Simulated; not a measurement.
# Zone-centre vibrations of NaHO

NaHO (space group R3m, No. 160), with a = 3.757 Å and c = 7.393 Å. The modes were computed with PBEsol by linear response (a plane-wave cutoff of 420 eV and 9 × 9 × 9 k-points). Each line is drawn with a width of 6 cm⁻¹, chosen for the plot; the lines are those of transverse modes, and the longitudinal ones of polar modes lie higher.

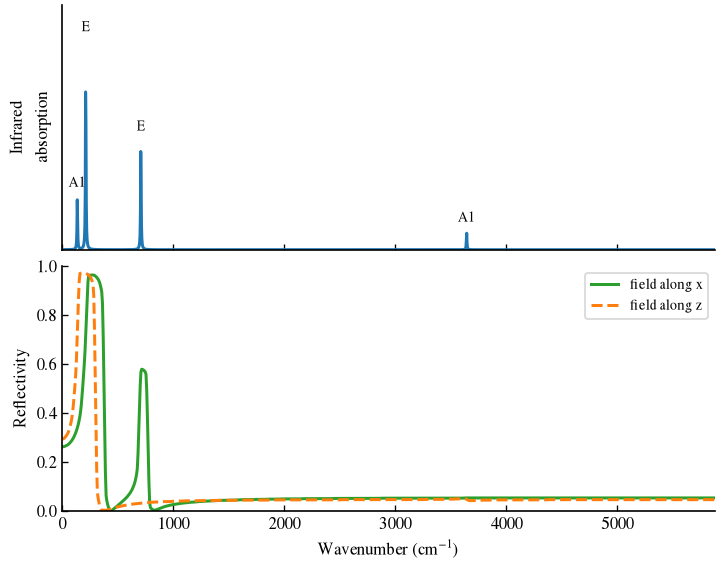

Of the 9 modes at the zone centre three are acoustic. The other 6 lie at four frequencies. In the infrared spectrum the E mode at 213.7 cm⁻¹ is the strongest. With the field along x more than 80 % of the light is reflected from about 225 to 365 cm⁻¹: the reststrahlen band. The reflectivity treats each mode as an oscillator whose damping is assumed to be 2 % of its frequency.

| frequency (cm⁻¹) | modes | symmetry | infrared (strongest = 100) |
| --- | --- | --- | --- |
| 137.9 | 1 | A1 | 28 |
| 213.7 | 2 | E | 100 |
| 710.2 | 2 | E | 58 |
| 3643.6 | 1 | A1 | 9.3 |

The structure is taken as given: this run doesn't tell whether it is the form that the compound takes at room conditions.

The run (DFPT phonons, PBEsol, NaHO, 3 atoms, k-mesh 9×9×9, cutoff 420 eV) took 12 s on 4 threads of Arm Neoverse V2, shared host.
